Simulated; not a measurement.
**Geometry relaxation, with input and output: HF**

System: HF.
Method: RKS PBE0-D4/def2-TZVP.

Figures and captions count atoms from 1; the log counts them from 0 in places.

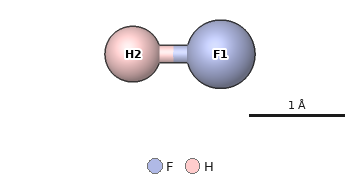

*The input geometry (ball-and-stick view, seen on its broad side; atoms are numbered from 1 in the order of the input).*

**Results in brief**

```csv
quantity,value
outcome,converged
total energy,−2731.8032 eV
mean-field energy,−2731.8017 eV
dispersion energy,−0.0015 eV
SCF solution under orbital rotations,stable
largest force (length of the vector) at the end,0.002 eV/Å
dipole moment,1.93 D
hardware,"8 threads of Arm Neoverse V1, 23 GiB of memory available, shared host"
peak memory,0.48 GiB
```

**The input**
```yaml
crystal:
  periodic: [false, false, false]
  atoms:
    - {symbol: F, position_ang: [-0.149502, -2.241339, -0.039467]}
    - {symbol: H, position_ang: [0.002520, -1.896371, -0.886600]}
basis:
  gaussian: {orbitals: def2-TZVP}
hamiltonian: {xc: pbe0, dispersion: d4}
relax: {f_tol: 0.005, max_steps: 200}
```

Launched with:
```bash
dft run in.yaml --threads 8 --pin off --events-out ev --progress --plain --max-ram 19148MiB
```

**Output**
```
Functional definition: PBE0
  name "PBE0"
  cite "Adamo & Barone, J. Chem. Phys. 110, 6158 (1999) doi:10.1063/1.478522"
  cite "Perdew, Burke & Ernzerhof, Phys. Rev. Lett. 77, 3865 (1996) doi:10.1103/PhysRevLett.77.3865"
  parent pbe
  parameter a = 0.25
  parameter kappa = 0.804
  parameter beta = 0.06672455060314922
  exchange = (1 - a)*pbe_x(kappa = kappa, mu = beta*pi^2/3) + a*exact_x
  correlation = pbe_c(beta = beta)
200 factors; their error is unknown
mean field evaluation 1: about -2730.4204 eV, gradient 3.2e1 eV
mean field evaluation 2: about -2729.1398 eV, gradient 4.6e1 eV
mean field evaluation 4: about -2731.7875 eV, gradient 1.3e-1 eV
mean field evaluation 8: about -2731.8002 eV, gradient 1.2e-2 eV
mean field -2731.80016281 eV, -100.3918043025 hartree, gradient 6.9e-6 eV, S^2 0.000000; 0 other end points of the search recorded, 0 dependent functions left out
the calculation of the forces begins
reference -2731.80017135 eV, -100.3918046164 hartree; 5, 5 occupied and 32, 32 virtual orbitals, 200 factors
relax step   1: F+E_penalty+E_count = -2731.80167845 eV  Δ(F+E_penalty+E_count) = +0.000e0 eV  max|allowed force component| = 3.876e-1 eV/Å  Δτ_max = 0.0000 Å  (21 SCF iters, accepted)
these checks for a lower state are left out or cut short: starts, cluster_reference, orbital_swaps, neighbouring_geometries, increment
200 factors; their error is unknown
mean field evaluation 16: about -2731.7889 eV, gradient 3.8e-4 eV
mean field -2731.80163505 eV, -100.3918584066 hartree, gradient 2.5e-5 eV, S^2 0.000000; 0 other end points of the search recorded, 0 dependent functions left out
the calculation of the forces begins
reference -2731.80164351 eV, -100.3918587174 hartree; 5, 5 occupied and 32, 32 virtual orbitals, 200 factors
relax step   2: F+E_penalty+E_count = -2731.80314883 eV  Δ(F+E_penalty+E_count) = -1.470e-3 eV  max|allowed force component| = 8.052e-2 eV/Å  Δτ_max = 0.0029 Å  (25 SCF iters, accepted)
these checks for a lower state are left out or cut short: starts, cluster_reference, orbital_swaps, neighbouring_geometries, increment
200 factors; their error is unknown
mean field -2731.80169995 eV, -100.3918607916 hartree, gradient 2.5e-5 eV, S^2 0.000000; 0 other end points of the search recorded, 0 dependent functions left out
the calculation of the forces begins
reference -2731.80170839 eV, -100.3918611017 hartree; 5, 5 occupied and 32, 32 virtual orbitals, 200 factors
relax step   3: F+E_penalty+E_count = -2731.80321324 eV  Δ(F+E_penalty+E_count) = -6.441e-5 eV  max|allowed force component| = 1.508e-3 eV/Å  Δτ_max = 0.0007 Å  (25 SCF iters, accepted)
200 factors; their error is unknown
mean field evaluation 32: about -2731.7890 eV, gradient 2.0e-5 eV
```

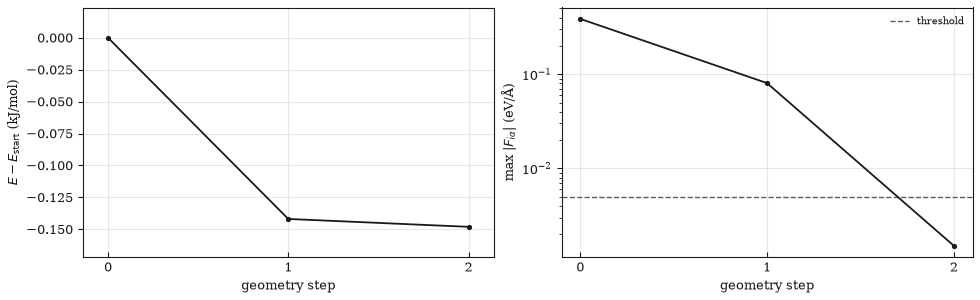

*Progress of the relaxation, step by step (the first geometry is step 0 here and step 1 in the log).*

Over 2 geometry steps the energy falls by 0.15 kJ/mol. Largest force component: 0.39 eV/Å at the start, 0.0015 eV/Å at the end. The atoms keep their places after the best rigid fit (all moves are under 0.005 Å). Among the contacts that change: F1–H2 0.927 → 0.920 Å. (Atoms are counted from 1 in the order of the input.)

```
mean field -2731.80169995 eV, -100.3918607916 hartree, gradient 2.5e-5 eV, S^2 0.000000; 1 other end points of the search recorded, 0 dependent functions left out
the calculation of the forces begins
reference -2731.80170839 eV, -100.3918611017 hartree; 5, 5 occupied and 32, 32 virtual orbitals, 200 factors
Total energy: -2731.80322168 eV, -100.3919167139 hartree
Atom 0 at    -0.148912    -2.240000    -0.042756 Å, force    -0.000271    -0.000614     0.001508 eV/Å
Atom 1 at     0.001930    -1.897710    -0.883311 Å, force     0.000271     0.000614    -0.001508 eV/Å
Dipole moment:     0.065715     0.149121    -0.366193 e Å
```

**Trajectory as extended XYZ (Å, eV, eV/Å), 3 frames, from step=1 to step=3**
```
2
Properties=species:S:1:pos:R:3:forces:R:3 step=1 energy=-2731.80168
F    -0.1495   -2.2413   -0.0395    0.0696   0.1578  -0.3876
H     0.0025   -1.8964   -0.8866   -0.0696  -0.1578   0.3876
2
Properties=species:S:1:pos:R:3:forces:R:3 step=2 energy=-2731.80315
F    -0.1490   -2.2403   -0.0421    0.0144   0.0328  -0.0805
H     0.0021   -1.8974   -0.8840   -0.0144  -0.0328   0.0805
2
Properties=species:S:1:pos:R:3:forces:R:3 step=3 energy=-2731.80321
F    -0.1489   -2.2400   -0.0428   -0.0003  -0.0006   0.0015
H     0.0019   -1.8977   -0.8833    0.0003   0.0006  -0.0015
```

Time and hardware: the PBE0-D4/def2-TZVP relaxation behind this (2 atoms in its input) took 0.3 s of wall time on 8 threads of Arm Neoverse V1. The machine was shared with other jobs. The program was a development build.
